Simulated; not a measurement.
K2MnF4, space group I4/mmm: site moment.

Computed with an electronic-structure code: LDA with U = 4 eV on Mn d; plane-wave spin-polarised DFT, collinear, default PAW files, self-consistent single point. Settings: cutoff 420 eV, 8×8×4 k-mesh, Fermi-Dirac occupations, smearing width 0.1 eV, search for lower states off, initial order antiferro q=(0,0,1/2) +-, supercell matrix ([1, 0, 0], [0, 1, 0], [0, 0, 2]), start orbitals matrices of the lowest run so far, PAW set soft 2, starting moments on Mn, summing to 0 μB. Functional: LDA with U = 4 eV on Mn d. The state is antiferromagnetic and need not be the lowest. The cell is a computed entry of a database, at its computed volume; whether it is the phase that this substance takes at low temperature was not checked, so the results belong to this structure alone. The program's own search for lower states was off in the run that this rests on.

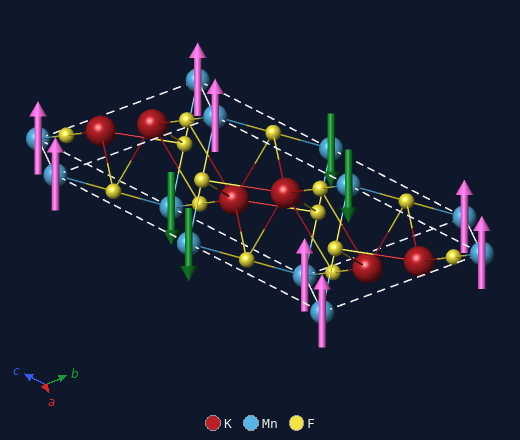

Site moment as arrows, the longest 4.15 μB. Up and down stand for the sign. Arrows give size and sign along the axis of quantisation, drawn up and down the page. The two directions have two colours. Some periodic images of atoms are drawn too.

Q: Read off the main features.

Opposed moments of equal size cancel, so the cell has no net moment. Symmetry leaves 4 kinds of site among the 14 atoms, and equivalent atoms carry values of equal size. Of the site moment by atom, the largest in size is 4.15 μB, on Mn5.

The run (SCF, LDA+U, spin-polarised, K2MnF4, 14 atoms, k-mesh 8×8×4, cutoff 420 eV) took 25 s on 4 threads of Arm Neoverse V1, shared host.

[Hosts, paths, dates, database ids (printed as entryN), source tags and the programs' standing remarks are cut or masked in the printed files.]

[Where a cell is said to come from a database of computed structures, the database is the Materials Project.]
